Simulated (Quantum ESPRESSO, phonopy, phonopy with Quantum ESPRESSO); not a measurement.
# Grüneisen parameters and expansion of CaF2 (Fm-3m), part 8 of 8

Aim: how the vibrations of CaF2 shift with volume, and the expansion that follows.

Experimental results on record:
- heat capacity C_P per formula unit 68.7 J/mol/K near room temperature (given in “High-Throughput Prediction of Finite-Temperature Properties using the Quasi-Harmonic Approximation”, 2016, arXiv:1603.06924)

Quantum ESPRESSO 7.5; DFT LDA, scalar-relativistic, plane waves, GBRV ultrasoft pseudopotentials.

So far. Step 24 (Lattice dynamics at this volume, V/V0 0.97): The time given is that of the 2 pw.x runs on displaced cells behind this step. Step 25 (Ground state at this cell, V/V0 1.05): The run ends at a pressure of -4.44 GPa.

## 26. Born charges and dielectric tensor

In a polar crystal the Born charges and ε∞ give the long-range dipole term that a finite supercell misses. They are those of this k-mesh and were not tested on a denser one; where the gap is small they converge slowly, and the LO modes with them.

ph.in

```
phonons
&inputph
   prefix = 'x'
   outdir = './tmp'
   fildyn = 'x.dyn'
   tr2_ph = 1.0d-18
   epsil = .true.
/
0.000000000 0.000000000 0.000000000
```

scf.in

```
&control
   calculation = 'scf'
   prefix = 'x'
   outdir = './tmp'
   pseudo_dir = './pseudo'
   tprnfor = .true.
   tstress = .true.
/
&system
   ibrav = 0
   nat = 3
   ntyp = 2
   ecutwfc = 45.0
   ecutrho = 270.0
   occupations = 'fixed'
   nbnd = 14
/
&electrons
   conv_thr = 1.0d-12
   mixing_beta = 0.7
   electron_maxstep = 100
/
ATOMIC_SPECIES
 Ca     40.0780  Ca.upf
 F      18.9984  F.upf
CELL_PARAMETERS angstrom
     0.000000000    2.706694346    2.706694346
     2.706694346    0.000000000    2.706694346
     2.706694346    2.706694346    0.000000000
ATOMIC_POSITIONS crystal
 Ca     0.000000000   0.000000000   0.000000000
 F      0.250000000   0.250000000   0.250000000
 F      0.750000000   0.750000000   0.750000000
K_POINTS automatic
 8 8 8 0 0 0
```

The run is started by

```bash
> OMP_NUM_THREADS=1 mpirun -n 8 ph.x -nk 8 -in ph.in > ph.out
```

What it wrote:

```text
[banner, memory and clock lines left out]
Program PHONON v.7.5

     ./tmp/x.save/

     IMPORTANT: XC functional enforced from input :
     Exchange-correlation= PZ
                           (   1   1   0   0   0   0   0)
     Any further DFT definition will be discarded
     Please, verify this is what you really want

     G-vector sticks info

     Check: negative core charge=   -0.000002
     Reading collected, re-writing distributed wavefunctions in ./tmp/

     Number and degeneracy of irreps per q-point
       N         xq(1)         xq(2)         xq(3)   N irreps
[...]
freq (    1) =      -0.354156 [THz] =     -11.813371 [cm-1]
     freq (    2) =      -0.354156 [THz] =     -11.813371 [cm-1]
     freq (    3) =      -0.354156 [THz] =     -11.813371 [cm-1]
[...]
freq (    8) =       9.364548 [THz] =     312.367703 [cm-1]
     freq (    9) =       9.364548 [THz] =     312.367703 [cm-1]
 **************************************************************************

     Mode symmetry, O_h (m-3m)  point group:

     freq (   1-   3) =        -11.8  [cm-1]   --> T_1u G_15  G_4- I
     freq (   4-   6) =        243.7  [cm-1]   --> T_1u G_15  G_4- I
     freq (   7-   9) =        312.4  [cm-1]   --> T_2g G_25' G_5+ R
```

Wall time 47 s (8 MPI ranks of Intel Xeon at 2.70GHz, shared host).

ε∞:

```
2.33 0.00 0.00
0.00 2.33 0.00
0.00 0.00 2.33
```

The Born charges sum to zero within 0.0011 e; the rest is removed before use. Acoustic frequencies in this log differ from zero by the error of the sum rule, which ph.x does not impose.

## 27. Forces on a displaced cell

One atom (for the harmonic constants) or a pair of atoms (for the cubic ones) is moved by a few hundredths of an ångström; the forces on all atoms give a column of force constants. The threshold is tight because the forces are small.

System of this step: CaF2. It takes space group Imm2 (No. 44, orthorhombic). Conventional cell: a = 7.656 Å, b = 10.827 Å, c = 7.656 Å, α = 90.00°, β = 90.00°, γ = 90.00°. Ca has 8 F at 2.33 to 2.36 Å nearest. Nearest to Ca lie 8 F at 2.34 Å. F has 4 Ca at 2.33 to 2.34 Å nearest. Farther neighbours and most contacts between anions are not listed.

disp-00001.in

```
&control
   calculation = 'scf'
   prefix = 'x'
   outdir = './tmp'
   pseudo_dir = './pseudo'
   tprnfor = .true.
   disk_io = 'none'
/
&system
   ibrav = 0
   nat = 24
   ntyp = 2
   ecutwfc = 45.0
   ecutrho = 270.0
   occupations = 'fixed'
   nbnd = 98
/
&electrons
   conv_thr = 1.0d-11
   mixing_beta = 0.7
   electron_maxstep = 100
/
ATOMIC_SPECIES
 Ca     40.0780  Ca.upf
 F      18.9984  F.upf
CELL_PARAMETERS angstrom
     0.000000000    5.413388692    5.413388692
     5.413388692    0.000000000    5.413388692
     5.413388692    5.413388692    0.000000000
ATOMIC_POSITIONS crystal
 Ca     0.002612437   0.000000000   0.000000000
 Ca     0.500000000   0.000000000   0.000000000
 Ca     0.000000000   0.500000000   0.000000000
 Ca     0.500000000   0.500000000   0.000000000
 Ca     0.000000000   0.000000000   0.500000000
 Ca     0.500000000   0.000000000   0.500000000
 Ca     0.000000000   0.500000000   0.500000000
 Ca     0.500000000   0.500000000   0.500000000
 F      0.125000000   0.125000000   0.125000000
 F      0.625000000   0.125000000   0.125000000
 F      0.125000000   0.625000000   0.125000000
 F      0.625000000   0.625000000   0.125000000
 F      0.125000000   0.125000000   0.625000000
 F      0.625000000   0.125000000   0.625000000
 F      0.125000000   0.625000000   0.625000000
 F      0.625000000   0.625000000   0.625000000
 F      0.375000000   0.375000000   0.375000000
 F      0.875000000   0.375000000   0.375000000
 F      0.375000000   0.875000000   0.375000000
 F      0.875000000   0.875000000   0.375000000
 F      0.375000000   0.375000000   0.875000000
 F      0.875000000   0.375000000   0.875000000
 F      0.375000000   0.875000000   0.875000000
 F      0.875000000   0.875000000   0.875000000
K_POINTS automatic
 3 3 3 0 0 0
```

The run is started by

```bash
> OMP_NUM_THREADS=1 mpirun -n 4 pw.x -nk 4 -in disp-00001.in > disp-00001.out
```

What it wrote:

```text
[banner, memory and clock lines left out]
Program PWSCF v.7.5

     Message from routine setup:
     using ibrav=0 with symmetry is DISCOURAGED, use correct ibrav instead

     G-vector sticks info

     bravais-lattice index     =            0
     lattice parameter (alat)  =      14.4672  a.u.
     unit-cell volume          =    2141.0866 (a.u.)^3
     number of atoms/cell      =           24
     number of atomic types    =            2
     number of electrons       =       192.00
[...]
atom    1 type  1   force =     0.00000000   -0.00414862   -0.00414862
     atom    2 type  1   force =     0.00000000    0.00155434    0.00155434
     atom    3 type  1   force =     0.00084001   -0.00055722    0.00071418
[...]
atom   23 type  2   force =    -0.00009927    0.00045598    0.00045598
     atom   24 type  2   force =     0.00001815    0.00036975    0.00036975

     Total force =     0.006942     Total SCF correction =     0.000001
     Message from routine punch:
     Nothing written, as per user request (disk_io='none')
[key lines of the parts left out:]
!    total energy              =   -1380.73909714 Ry
convergence has been achieved in  14 iterations
```

Wall time 1.9 min (4 MPI ranks); 7.7 min of CPU time.

## 28. Phonons, V/V0 1.05

This step: DFT LDA, scalar-relativistic, plane waves, GBRV ultrasoft pseudopotentials (phonopy with Quantum ESPRESSO 4.10.0 / 7.5).

The job ended after 2.8 min (8 threads; 19 min of CPU time).

No mode is imaginary beyond numerical noise along the path. The highest zone-centre mode (no LO–TO term) moved by -7.8 % for a volume change of +5.0 %.

The time given is that of the 2 pw.x runs on displaced cells behind this step.

## 29. Mode Grüneisen parameters

This step: DFT LDA, scalar-relativistic, plane waves, GBRV ultrasoft pseudopotentials (phonopy 4.10.0).

Numbers from this step:

```yaml
share_of_modes_with_a_negative_grueneisen_parameter: 0
```

Mean Grüneisen, by row:

```
T (K)  heat-capacity-weighted mean  root mean square
   50                        1.448             1.586
  100                        1.686              1.79
  200                        1.731             1.816
  300                        1.734             1.814
  500                        1.733             1.812
  800                        1.733             1.811
```

Table of mean mode Grueneisen parameter by wavenumber:

```
wavenumber (cm⁻¹)  mean mode Grueneisen parameter
                8                               -
               40                            1.57
               73                            1.17
              122                            1.13
              154                           0.966
              186                             1.9
              219                            2.06
              267                            2.04
              300                            2.03
              332                            1.84
              364                            1.49
              413                            1.22
              445                            1.17
              478                            1.16
```

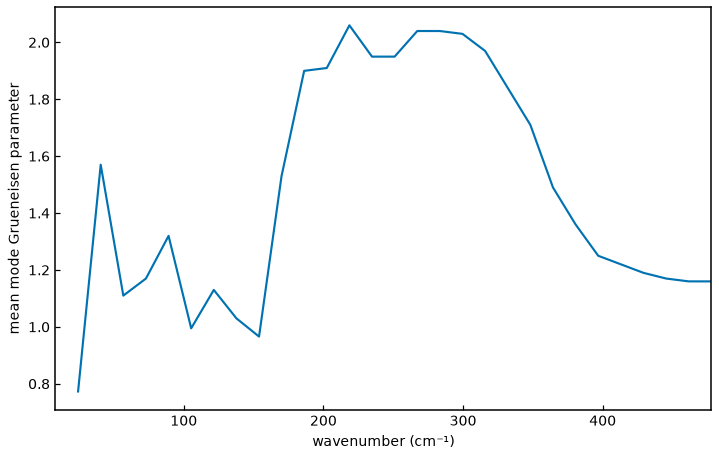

Mean mode Grueneisen parameter, plotted against wavenumber.

Volume series, by row:

| V/V0 | V (Å³/atom) | pressure (GPa) | E - E0 (meV/atom) | gap (eV) | zero-point energy (meV/atom) | lowest on the path (cm⁻¹) | highest at Gamma without the LO-TO term (cm⁻¹) |
| --- | --- | --- | --- | --- | --- | --- | --- |
| 0.97 | 12.21 | 3.308 | 3.928 | 7.546 | 52.9 | 0 | 356.4 |
| 0.985 | 12.4 | 1.58 | 0.976 | 7.45 | 51.55 | 0 | 347.7 |
| 1 | 12.59 | -0.009 | 0 | 7.356 | 50.22 | 0 | 339.2 |
| 1.015 | 12.78 | -1.471 | 0.848 | 7.264 | 48.93 | 0 | 331 |
| 1.03 | 12.97 | -2.816 | 3.315 | 7.175 | 47.65 | 0 | 323 |
| 1.05 | 13.22 | -4.443 | 8.949 | 7.06 | 46 | 0 | 312.7 |

Table of optical frequency at Gamma without the LO-TO term by V/V0:

```
  V/V0  mode 4 (cm⁻¹)  mode 7 (cm⁻¹)
0.9700            301            356
0.9850            290            348
1.0000            279            339
1.0150            268            331
1.0300            258            323
1.0500            244            313
```

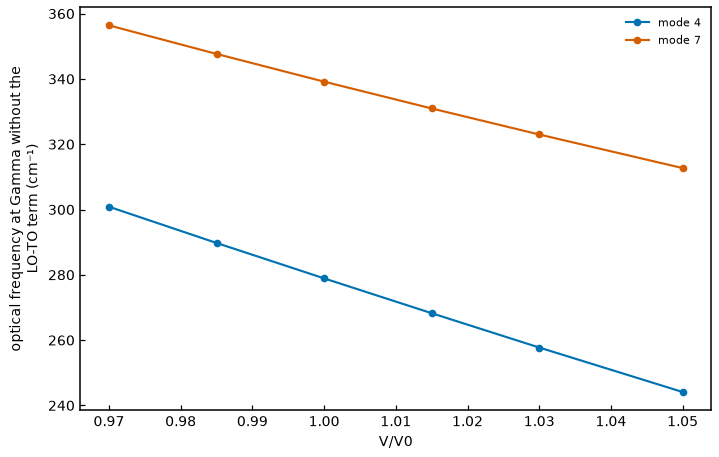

Optical frequency at Gamma without the LO-TO term, plotted against V/V0.

Grüneisen at points, by row:

```
point  branch  frequency (cm⁻¹)  mode Grüneisen parameter
    Γ       4             278.9                      2.57
    Γ       6             339.2                      1.64
    Γ       9             487.4                      1.15
    X       1             159.6                      3.51
    X       2             198.2                      1.07
    X       4             202.1                      2.71
    X       6             334.8                      1.23
    X       7             350.8                      1.96
    X       9             405.3                      1.28
    U       1             174.4                      3.12
    U       2             189.1                      0.96
    U       3             223.6                      2.38
    U       4             230.8                       1.9
    U       5             250.7                      1.45
    U       6             303.3                       1.6
    U       7             340.9                      2.07
    U       8             345.9                      1.61
    U       9             388.7                      1.37
    K       1             174.4                      3.12
    K       2             189.1                      0.96
    K       3             223.6                      2.38
    K       4             230.8                       1.9
    K       5             250.7                      1.45
    K       6             303.3                       1.6
    K       7             340.9                      2.07
    K       8             345.9                      1.61
    K       9             388.7                      1.37
    L       1             146.3                      0.49
    L       3             276.2                      2.71
    L       4             294.1                      1.82
    L       6             302.5                      2.47
    L       8             349.7                       1.4
    L       9             354.5                       0.6
    W       1             179.8                       3.1
    W       2               191                       2.8
    W       3             213.7                       1.5
    W       4             259.3                      0.69
    W       6             300.2                      2.44
    W       8             374.2                      1.65
    W       9             376.2                      1.37
```

## 30. Quasi-harmonic fit by phonopy

Numbers from this step:

```yaml
volume_expansion_coefficient_at_300_k: 56.24 1e-6/K
isothermal_bulk_modulus_at_300_k: 90.76 GPa
c_p_at_300_k: 22.43 J/mol-atom/K
grueneisen_parameter_at_300_k: 1.816
```

Energy (each curve on its own zero) against volume; values in meV/atom:

```
volume (Å³/atom)  static  F at 0 K  F at 300 K  F at 900 K
          12.213    3.93      7.29        9.83        19.6
          12.402    0.98      2.98        4.59        10.7
          12.590       0      0.68        1.31        3.58
          12.779    0.85      0.23       -0.15       -1.76
          12.968    3.32      1.42       -0.03       -5.61
          13.220    8.95      5.41        2.46       -8.48
```

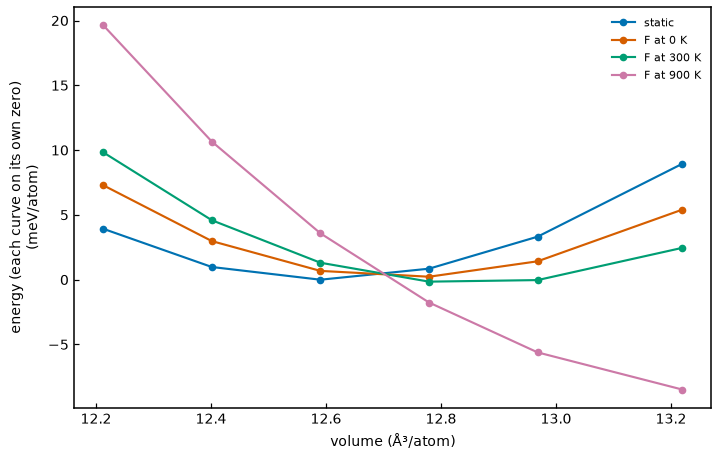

Energy (each curve on its own zero), plotted against volume.

Phonopy-qha, vinet fit of F(V) at each temperature; no electronic free energy. Qha vinet, by row:

```csv
T (K),fitted volume (Å³/atom),alpha_V (1e-6/K),B_T (GPa),C_P (J/mol-atom/K),Grueneisen
75,12.74,12.73,97.54,5.442,1.725
100,12.74,21.75,97.08,9.228,1.744
125,12.75,29.86,96.47,12.54,1.766
150,12.76,36.46,95.76,15.18,1.78
175,12.78,41.67,95,17.22,1.789
200,12.79,45.8,94.2,18.8,1.796
225,12.8,49.14,93.36,20.03,1.802
250,12.82,51.89,92.51,21,1.807
275,12.84,54.22,91.64,21.79,1.812
300,12.86,56.24,90.76,22.43,1.816
325,12.87,58.02,89.87,22.97,1.821
350,12.89,59.64,88.97,23.43,1.827
375,12.91,61.13,88.06,23.82,1.832
400,12.93,62.53,87.15,24.17,1.837
425,12.95,63.86,86.23,24.48,1.843
450,12.97,65.14,85.3,24.77,1.848
475,12.99,66.38,84.36,25.02,1.854
500,13.02,67.6,83.42,25.27,1.86
525,13.04,68.8,82.47,25.49,1.866
550,13.06,70,81.52,25.71,1.872
575,13.08,71.2,80.56,25.92,1.879
```

The volume expansion coefficient, phonopy-qha, Vinet by temperature:

```
temperature (K)  volume expansion coefficient, phonopy-qha, Vinet (1e-6/K)
             75                                                       12.7
            100                                                       21.8
            125                                                       29.9
            150                                                       36.5
            175                                                       41.7
            200                                                       45.8
            225                                                       49.1
            250                                                       51.9
            275                                                       54.2
            300                                                       56.2
            325                                                       58.0
            350                                                       59.6
            375                                                       61.1
            400                                                       62.5
            425                                                       63.9
            450                                                       65.1
            475                                                       66.4
            500                                                       67.6
            525                                                       68.8
            550                                                         70
            575                                                       71.2
```

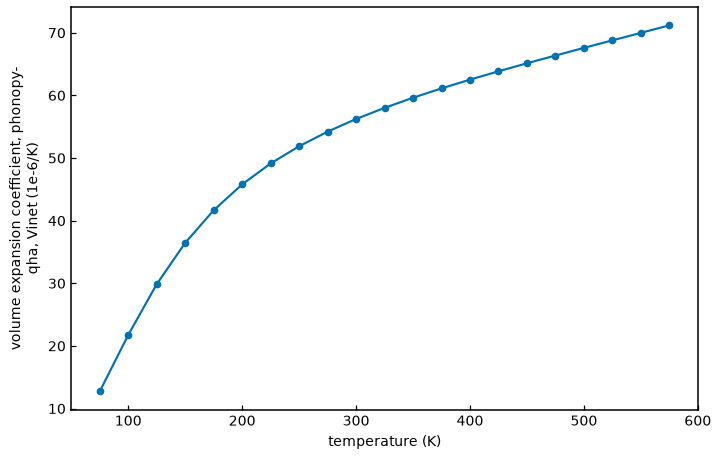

Volume expansion coefficient, phonopy-qha, Vinet, plotted against temperature.

The fit gives a volume expansion of 56.2 × 10⁻⁶/K at 300 K.

## 31. Summary of results

```json
{
  "volume expansion coefficient at 300 K": "56.24 1e-6/K",
  "isothermal bulk modulus at 300 K": "90.76 GPa",
  "C_P at 300 K": "22.43 J/mol-atom/K",
  "Grüneisen parameter at 300 K": "1.816",
  "mean mode Grüneisen parameter at 300 K": "1.73"
}
```

**Reading.** Near room temperature CaF2 expands by 56.2 × 10⁻⁶/K in volume by LDA, with C_P = 22.4 J/(mol K) per mole of atoms and B_T = 90.8 GPa. The q-mesh is coarse, and the expansion can converge slowly with it. The table stops at 575 K because beyond it the fitted volume comes within 1 % of the largest computed cell, where the fit loses its support. C_P at room temperature is 90 % of the classical 3R an atom, so the stiffest modes are still partly frozen out. A measured heat capacity per formula unit near room temperature is 68.7 J/mol/K (arXiv:1603.06924); the calculated 67.3 J/mol/K differs by -2 %. The heat-capacity-weighted Grüneisen parameter goes from 1.45 at 50 K to 1.73 at 800 K. Weighting γ by the density of states and each mode's heat capacity at 300 K, modes below 160 cm⁻¹ give about 7 % of the sum of γC that drives the expansion, those up to 330 cm⁻¹ 72 % and the rest 22 %. Among the labelled points γ is largest for branch 1 at X (160 cm⁻¹, 3.5) and smallest for branch 1 at L (146 cm⁻¹, 0.49). The supercell is small: only its own wavevectors are exact, and branches between them are interpolated and can be misplaced.

[Logs are printed without paths, hosts, clocks, repeated set-up lines and the standing remarks that a program may print on its own settings, such as how far it seeks lower states.]

[Hosts, paths, dates, database ids (printed as entryN), source tags and the programs' standing remarks are cut or masked in the printed files.]

[A step with changed settings may run another functional than the one named; its input shows which.]

[Of the runs on displaced cells, only some may be shown.]
